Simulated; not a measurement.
**MnB$_{23}$N$_{24}$ (charge +1): geometry relaxation (part 1 of 3)**

System: MnB$_{23}$N$_{24}$ (defect cell, 48 atoms in the cell, total charge +1).
Method: DFT PBE+D3(BJ), scalar-relativistic, plane waves, PAW, spin-polarised.

The structure derives from a Materials Project entry. It belongs to a series of runs on one base structure; here: Mn on a B site (a), charge +1, atoms relaxed at the host's cell, started again with a moment of 1 μB.

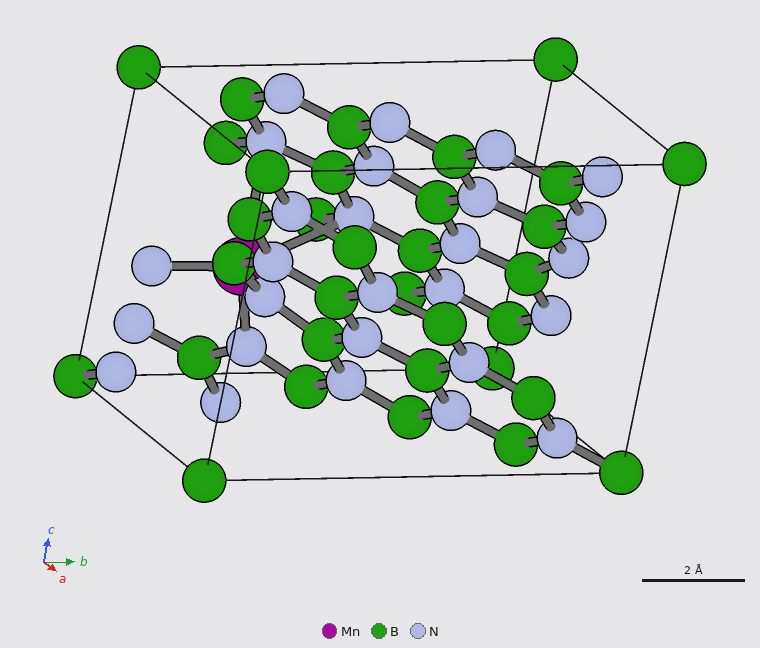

*The starting structure (ball-and-stick view of the cell of the calculation, seen slightly off an axis). An atom can appear more than once, as a periodic image.*

## The input
```yaml
crystal:
  lattice:
    - [6.2652845352, -3.617263713, 3.29488376]
    - [2.5061138141, -7.2345274259, -3.2948837601]
    - [7.5183414423, 1.4469054852, -3.29488376]
  atoms:
    - { symbol: Mn, position: [0.3496118834, 0.218970016, 0.468970016], spin: 1.0 }
    - { symbol: B, position: [0.3277694536, 0.9165317674, 0.4189145461] }
    - { symbol: B, position: [0.3277694536, 0.1689145461, 0.1665317674] }
    - { symbol: B, position: [0.6647658702, 0.0848647705, 0.5885389049] }
    - { symbol: B, position: [0.1713581127, 0.955089832, 0.205089832] }
    - { symbol: B, position: [0.4969250138, 0.8743566223, 0.6300763092] }
    - { symbol: B, position: [1.0005527542, 0.7505156812, 0.2488327891] }
    - { symbol: B, position: [0.3414963418, 0.661331453, 0.661777384] }
    - { symbol: B, position: [0.8375777478, 0.5404390162, 0.2883096863] }
    - { symbol: B, position: [0.6647658702, 0.3385389049, 0.3348647705] }
    - { symbol: B, position: [0.8375777478, 0.0383096863, 0.7904390162] }
    - { symbol: B, position: [0.671846416, 0.8301047869, 0.8310156531] }
    - { symbol: B, position: [0.1785683678, 0.7018659623, 0.4494478918] }
    - { symbol: B, position: [0.5119189624, 0.6178642977, 0.8678642977] }
    - { symbol: B, position: [1.0017029859, 0.4998934479, 0.4955369979] }
    - { symbol: B, position: [0.3414963418, 0.411777384, 0.911331453] }
    - { symbol: B, position: [0.8453484224, 0.2833502822, 0.5333502822] }
    - { symbol: B, position: [1.0005527542, -0.0011672109, 0.0005156812] }
    - { symbol: B, position: [0.834701595, 0.7911258209, 0.0411258209] }
    - { symbol: B, position: [0.671846416, 0.5810156531, 0.0801047869] }
    - { symbol: B, position: [0.172312567, 0.4565322686, 0.7065322686] }
    - { symbol: B, position: [0.4969250138, 0.3800763092, 0.1243566223] }
    - { symbol: B, position: [1.0017029859, 0.2455369979, 0.7498934479] }
    - { symbol: B, position: [0.1785683678, 0.1994478918, 0.9518659623] }
    - { symbol: "N", position: [0.6207207019, 0.6747432665, 0.9247432665] }
    - { symbol: "N", position: [0.4554074569, 0.4661568568, 0.9640049983] }
    - { symbol: "N", position: [0.4554074569, 0.7140049983, 0.7161568568] }
    - { symbol: "N", position: [0.7808569593, 0.637399085, 0.1369637192] }
    - { symbol: "N", position: [0.280613017, 0.512211756, 0.762211756] }
    - { symbol: "N", position: [0.6098704988, 0.4320961499, 0.1812255908] }
    - { symbol: "N", position: [0.1256142052, 0.2964503018, 0.7951239786] }
    - { symbol: "N", position: [0.4118091353, 0.2468113083, 0.229487163] }
    - { symbol: "N", position: [0.9421907866, 0.0979882463, 0.8494961241] }
    - { symbol: "N", position: [0.7808569593, 0.8869637192, 0.887399085] }
    - { symbol: "N", position: [0.9421907866, 0.5994961241, 0.3479882463] }
    - { symbol: "N", position: [0.7889030448, 0.3840331042, 0.3828569663] }
    - { symbol: "N", position: [0.2871663461, 0.2577528576, 0.0057312747] }
    - { symbol: "N", position: [0.5908398703, 0.2019935247, 0.4519935247] }
    - { symbol: "N", position: [0.1165703282, 0.052011755, 0.0519885836] }
    - { symbol: "N", position: [0.4118091353, 0.979487163, 0.4968113083] }
    - { symbol: "N", position: [0.9441324952, 0.8475426469, 0.0975426469] }
    - { symbol: "N", position: [0.1256142052, 0.5451239786, 0.5464503018] }
    - { symbol: "N", position: [0.9606300198, 0.3377875109, 0.5877875109] }
    - { symbol: "N", position: [0.7889030448, 0.1328569663, 0.6340331042] }
    - { symbol: "N", position: [0.2764809278, 0.0141970439, 0.2641970439] }
    - { symbol: "N", position: [0.6098704988, 0.9312255908, 0.6820961499] }
    - { symbol: "N", position: [0.1165703282, 0.8019885836, 0.302011755] }
    - { symbol: "N", position: [0.2871663461, 0.7557312747, 0.5077528576] }
  host:
    lattice:
      - [1.253056907, 0.7234527426, 3.2948837601]
      - [-1.253056907, 0.7234527426, 3.2948837601]
      - [0.0, -1.4469054852, 3.29488376]
    atoms:
      - { symbol: B, position: [0.9996975441, 0.9996975441, 0.9996975441] }
      - { symbol: "N", position: [0.3327354559, 0.3327354559, 0.3327354559] }
total_charge: 1
basis:
  ecutwfc: 420
  xc_grid: 2
kpoints:
  mp_grid: { grid: [2, 2, 2], shift: [0.5, 0.5, 0.5] }
hamiltonian:
  xc: pbe
  dispersion: d3bj
scf:
  occupations: { method: gaussian, width: 0.01 }
output:
  forces: true
  stress: false
  eigenvalues: true
  populations: true
  charged_corrections:
    defect_position: [0.49959673, 0.12525205, 0.37525205]
    epsilon: [[6.5997, 0.0, 0.0], [0.0, 6.5997, 0.0], [0.0, 0.0, 3.0904]]
  write_density: true
  write_potential: true
  elf: true
  volumetric_format: npy
magnetization:
  spin_polarized: true
relax:
  adjacent_minimum: "off"
  f_tol: 0.025
  max_steps: 45
```

Hardware: 4 threads of Intel Xeon (Granite Rapids), 32 GiB of memory available, shared host.

Command:
```bash
dft run input.yaml --threads 4 --pin off --max-ram 10240MiB --backend cpu --events-out ev --progress --plain --runs-dir out
```

## Log
```
Engine: dft, x86_64-unknown-linux-gnu
Pseudopotentials: kind: paw
Pseudopotential: Mn, paw, valence charge 15, recommended cutoff 420 eV (normal), Mn.paw
Pseudopotential: B, paw, valence charge 3, recommended cutoff 420 eV (normal), B.paw
Pseudopotential: N, paw, valence charge 5, recommended cutoff 420 eV (normal), N.paw
Functional definition: PBE
  parameter kappa = 0.804
  parameter beta = 0.06672455060314922
  exchange = pbe_x(kappa = kappa, mu = beta*pi^2/3)
  correlation = pbe_c(beta = beta)
Crystal: 48 atoms, lattice volume = 430.114 Å³
Basis set: ecut = 420 eV, 8403 PW (Γ), exchange–correlation on 108×120×120 points (8 copies of the dense FFT grid, shifted against one another)
Bands: 150, of which v1, the nominal top of the filled ones, is band 102 counted from 1 (101 counted from 0)
Symmetry: 2 space group operations
Space group: Cm (ITA 8), of the structure as read, at distance tolerance 7.5e-5 Å
Magnetic group: BNS 8.32 (UNI 39), of the structure as read, at distance tolerance 7.5e-5 Å
k-points: 3 of 8 (time reversal used)
Non-local potential: Mn, projectors of the file, l = 0: 3, l = 1: 2, l = 2: 3, l = 3: 1
Non-local potential: B, projectors of the file, l = 0: 2, l = 1: 2, l = 2: 1
Non-local potential: N, projectors of the file, l = 0: 2, l = 1: 2, l = 2: 1
PAW form: soft (Blöchl's): semilocal exchange-correlation on the pseudo side does not see the compensation charge
PAW one-centre angular grid: Mn, 590 points (default); XC on 64 Gauss nodes
PAW one-centre angular grid: B, 110 points (default); XC on 64 Gauss nodes
PAW one-centre angular grid: N, 110 points (default); XC on 64 Gauss nodes
Initial density: superposition of atomic densities (chi_scale 0.1, normalization cell, long waves kept (reshape's long-wave potential 0.35 eV rms))
Starting moments: Σ|m| = 1 μB on 1 of 48 sites
Initial wavefunctions: pseudopotential atomic-orbital guess
Functional: x = pbe(κ = 0.804, μ = 0.2195149727645171), c = pbe(β = 0.06672455060314922)
SCF iter   1: F=—  HF=-16800.363915 eV  |F-HF|=—  |Δ(HF+E_count)|=         —  Δρ=8.59e-2 (↑8.59e-2 ↓7.52e-2)  dr2=1.21e2  dr2_m=4.96e-1  M=1.959 μB ∫|m|=1.991 μB  β_m=0.30  ethr=3.10e-3  ⟨swp⟩=6.3  Hψ=4150  notcnv=0  defer=111
Mixer restart at iter 1: flushing history
preconditioner: auto → Resta (q_TF=auto, 2.407 Å⁻¹)  ε∞=3.4  [insulator: Δε(μ)=0.019 eV  Ē_g=16.110 eV  σ=0.010 eV  W_gap=0.83  n_scr=96 (ndim 8)  ℏωp=25.0 eV  f_vac=0.000  D(μ)=12.15/eV (n_scr^D=70)  ε∞_Penn≈3.4]
spin=Collinear: Resta preconditioning applied to the charge; magnetization (m = ρ↑ − ρ↓) channel mixes plain (no charge-response kernel on spin).
SCF iter   2: F=—  HF=-16780.909647 eV  |F-HF|=—  |Δ(HF+E_count)|=    1.95e1  Δρ=4.63e-2 (↑4.63e-2 ↓4.45e-2)  dr2=3.36e1  dr2_m=6.88e-1  M=2.358 μB ∫|m|=2.363 μB  β_m=0.43  ethr=3.10e-3  ⟨swp⟩=3.0  Hψ=1725  notcnv=0  defer=251
SCF iter   3: F=—  HF=-16770.905750 eV  |F-HF|=—  |Δ(HF+E_count)|=    1.00e1  Δρ=3.20e-2 (↑3.20e-2 ↓1.97e-2)  dr2=9.70e0  dr2_m=5.97e-1  M=3.000 μB ∫|m|=3.020 μB  β_m=0.45  ethr=3.10e-3  ⟨swp⟩=2.8  Hψ=1670  notcnv=0  defer=251
SCF iter   4: F=—  HF=-16769.634109 eV  |F-HF|=—  |Δ(HF+E_count)|=    1.27e0  Δρ=1.44e-2 (↑1.01e-2 ↓1.44e-2)  dr2=1.24e0  dr2_m=2.84e-1  M=3.000 μB ∫|m|=3.051 μB  β_m=0.56  ethr=3.10e-3  ⟨swp⟩=3.0  Hψ=1593  notcnv=0  defer=251
SCF iter   5: F=—  HF=-16769.638901 eV  |F-HF|=—  |Δ(HF+E_count)|=   4.79e-3  Δρ=5.38e-3 (↑4.85e-3 ↓5.38e-3)  dr2=1.68e-1  dr2_m=6.41e-2  M=3.000 μB ∫|m|=3.151 μB  β_m=0.61  ethr=6.11e-4  ⟨swp⟩=3.3  Hψ=1655  notcnv=0  defer=256
SCF iter   6: F=—  HF=-16769.716765 eV  |F-HF|=—  |Δ(HF+E_count)|=         —  Δρ=5.93e-3 (↑2.90e-3 ↓5.93e-3)  dr2=8.69e-2  dr2_m=6.67e-2  M=3.000 μB ∫|m|=3.258 μB  β_m=0.61  ethr=8.28e-5  ⟨swp⟩=2.8  Hψ=1367  notcnv=0  defer=256
Mixer restart at iter 6: flushing history
SCF iter   7: F=—  HF=-16769.737137 eV  |F-HF|=—  |Δ(HF+E_count)|=   2.04e-2  Δρ=3.77e-3 (↑3.77e-3 ↓1.39e-3)  dr2=2.27e-2  dr2_m=2.28e-2  M=3.000 μB ∫|m|=3.290 μB  β_m=0.72  ethr=4.28e-5  ⟨swp⟩=3.0  Hψ=1565  notcnv=0  defer=256
SCF iter   8: F=—  HF=-16769.740001 eV  |F-HF|=—  |Δ(HF+E_count)|=   2.86e-3  Δρ=2.08e-3 (↑7.42e-4 ↓2.08e-3)  dr2=3.03e-2  dr2_m=2.81e-3  M=3.000 μB ∫|m|=3.300 μB  β_m=0.70  ethr=1.12e-5  ⟨swp⟩=3.5  Hψ=1645  notcnv=0  defer=256
SCF iter   9: F=—  HF=-16769.738086 eV  |F-HF|=—  |Δ(HF+E_count)|=   1.92e-3  Δρ=2.88e-4 (↑2.88e-4 ↓2.57e-4)  dr2=1.20e-3  dr2_m=2.63e-5  M=3.000 μB ∫|m|=3.318 μB  β_m=0.70  ethr=1.12e-5  ⟨swp⟩=3.0  Hψ=1565  notcnv=0  defer=256
SCF iter  10: F=—  HF=-16769.738273 eV  |F-HF|=—  |Δ(HF+E_count)|=   1.87e-4  Δρ=1.05e-4 (↑1.05e-4 ↓8.16e-5)  dr2=1.48e-4  dr2_m=7.60e-6  M=3.000 μB ∫|m|=3.319 μB  β_m=0.82  ethr=5.93e-7  ⟨swp⟩=2.3  Hψ=1234  notcnv=0  defer=256
SCF iter  11: F=—  HF=-16769.738332 eV  |F-HF|=—  |Δ(HF+E_count)|=   5.92e-5  Δρ=3.52e-5 (↑3.50e-5 ↓3.52e-5)  dr2=1.79e-5  dr2_m=3.22e-7  M=3.000 μB ∫|m|=3.320 μB  β_m=0.77  ethr=7.28e-8  ⟨swp⟩=2.0  Hψ=1530  notcnv=0  defer=256
SCF iter  12: F=—  HF=-16769.738335 eV  |F-HF|=—  |Δ(HF+E_count)|=   2.41e-6  Δρ=1.69e-5 (↑1.69e-5 ↓1.68e-5)  dr2=4.67e-6  dr2_m=4.03e-8  M=3.000 μB ∫|m|=3.320 μB  β_m=0.88  ethr=8.80e-9  ⟨swp⟩=2.0  Hψ=1283  notcnv=0  defer=256
SCF iter  13: F=-16769.738335 eV  HF=-16769.738336 eV  |F-HF|=5.69e-8  |Δ(HF+E_count)|=   8.73e-7  Δρ=2.97e-6 (↑2.97e-6 ↓2.56e-6)  dr2=1.19e-7  dr2_m=3.91e-9  M=3.000 μB ∫|m|=3.320 μB  ethr=2.30e-9  ⟨swp⟩=20.7  Hψ=9569  notcnv=0
WARN: dispersion: an atom stands within reach of a switch of its C6 between two reference coordination numbers of its element: through that C6 alone, e_disp changes by 0.025 eV or more while the distances to its neighbours run over a stretch of 0.05 Å that contains this geometry (sites counted from 0 in the run's list of atoms or, in a supercell that it derives, in that cell's: here a list of 48) — site 0 (Mn): coordination number 5.680 (about 5.10 to 6.26 with every neighbour 0.05 Å farther or nearer), switch near 5.763 between the references 1.641 (weight 1.00) and 9.885 (weight 0.00), e_disp changing by some 0.22 eV. This is how the published method behaves, and the energy and the forces stay consistent. Where you compare this geometry's total energy with another's, compare their components.e_disp too, and, where the geometries are yours to choose, keep both on one side of the switch, which a site's coordination number tells: a relaxation that ends in reach of it can search the other side under relax.adjacent_minimum: search, except where no move that the cell, the constraints and the symmetry allow carries the atom there
SCF 1 converged in 13 iterations: F = -16769.738335 eV  dr2 = 1.19e-7
  greatest PAW one-centre occupation: 1.001 electrons in one spin orbital (limit 2), on the Mn atom at site 0 (counted from 0), in its partial waves of l = 1
relax step   1: F+E_penalty+E_count = -16769.73833549 eV  Δ(F+E_penalty+E_count) = +0.000e0 eV  max|allowed force component| = 7.380e-3 eV/Å  Δτ_max = 0.0000 Å  (13 SCF iters, dr2 threshold 1.56e-5 eV, accepted)
Initial density: handed on by an earlier stage of this run
Starting moments: Σ|m| = 1 μB on 1 of 48 sites; this step starts from the density that it was given
Initial wavefunctions: those handed on with the density
iter 1 solved again at ethr=6.33e-11 eV; its pass at ethr=3.10e-3 eV (dr2=1.29e-7 eV) is discarded
SCF iter   1: F=—  HF=-16769.738336 eV  |F-HF|=—  |Δ(HF+E_count)|=         —  Δρ=3.21e-6 (↑3.21e-6 ↓2.56e-6)  dr2=1.27e-7  dr2_m=5.22e-9  M=3.000 μB ∫|m|=3.320 μB  β_m=0.65  ethr=6.33e-11  ⟨swp⟩=1.0  Hψ=2124  notcnv=0
preconditioner: auto → Resta (q_TF=auto, 2.407 Å⁻¹)  ε∞=3.7  [insulator: Δε(μ)=1.419 eV  Ē_g=15.157 eV  σ=0.010 eV  W_gap=1.00  n_scr=96 (ndim 8)  ℏωp=25.0 eV  f_vac=0.018  D(μ)=0.00/eV (n_scr^D=0)  ε∞_Penn≈3.7]
spin=Collinear: Resta preconditioning applied to the charge; magnetization (m = ρ↑ − ρ↓) channel mixes plain (no charge-response kernel on spin).
SCF iter   2: F=—  HF=-16769.738336 eV  |F-HF|=—  |Δ(HF+E_count)|=   5.62e-9  Δρ=1.67e-6 (↑1.67e-6 ↓1.42e-6)  dr2=3.43e-8  dr2_m=4.14e-10  M=3.000 μB ∫|m|=3.320 μB  β_m=0.41  ethr=6.27e-11  ⟨swp⟩=2.0  Hψ=1509  notcnv=0
SCF iter   3: F=-16769.738336 eV  HF=-16769.738336 eV  |F-HF|=5.03e-8  |Δ(HF+E_count)|=   1.13e-8  Δρ=2.48e-6 (↑1.22e-6 ↓2.48e-6)  dr2=7.48e-8  dr2_m=2.05e-9  M=3.000 μB ∫|m|=3.320 μB  ethr=1.69e-11  ⟨swp⟩=5.0  Hψ=4461  notcnv=0
WARN: dispersion: an atom stands within reach of a switch of its C6 between two reference coordination numbers of its element: through that C6 alone, e_disp changes by 0.025 eV or more while the distances to its neighbours run over a stretch of 0.05 Å that contains this geometry (sites counted from 0 in the run's list of atoms or, in a supercell that it derives, in that cell's: here a list of 48) — site 0 (Mn): coordination number 5.680 (about 5.10 to 6.26 with every neighbour 0.05 Å farther or nearer), switch near 5.763 between the references 1.641 (weight 1.00) and 9.885 (weight 0.00), e_disp changing by some 0.22 eV. This is how the published method behaves, and the energy and the forces stay consistent. Where you compare this geometry's total energy with another's, compare their components.e_disp too, and, where the geometries are yours to choose, keep both on one side of the switch, which a site's coordination number tells: a relaxation that ends in reach of it can search the other side under relax.adjacent_minimum: search, except where no move that the cell, the constraints and the symmetry allow carries the atom there
SCF 2 converged in 3 iterations: F = -16769.738336 eV  dr2 = 7.48e-8
relax step   2: F+E_penalty+E_count = -16769.73833551 eV  Δ(F+E_penalty+E_count) = -1.595e-8 eV  max|allowed force component| = 7.270e-3 eV/Å  Δτ_max = 0.0000 Å  (3 SCF iters, accepted)
```

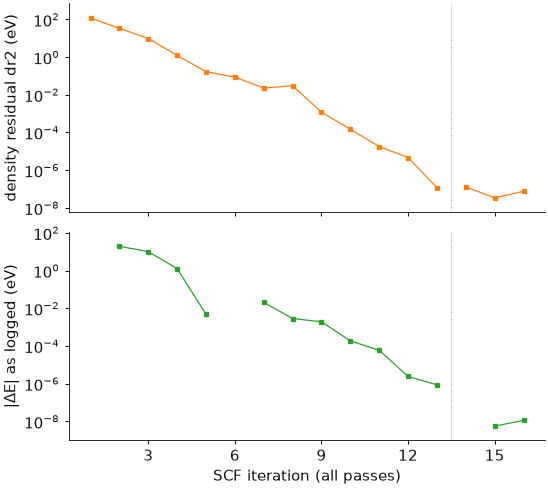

*Convergence of the self-consistent field: density residual dr2 and size of the energy change against the SCF iteration. The dotted lines part the SCF passes of the relaxation: geometry steps, rejected trials and re-solves on a re-selected basis.*

The passes take 13 and 3 iterations.

```
SCF converged after 3 iterations
Magnetization: 3.0000 μB (103.0000 up, 100.0000 down)
Absolute magnetization: 3.3275 μB (∫|ρ↑−ρ↓|, with the PAW one-centre terms)
Spin contamination: 0.0450 ħ² per cell (⟨S²⟩ above its minimum at these occupations)
```

Run time: the PBE+D3(BJ) relaxation behind this (48 atoms in its input) took 23 s (wall time) on 4 threads of Intel Xeon 6975P-C (Granite Rapids). The machine was shared, and the program was a development build.
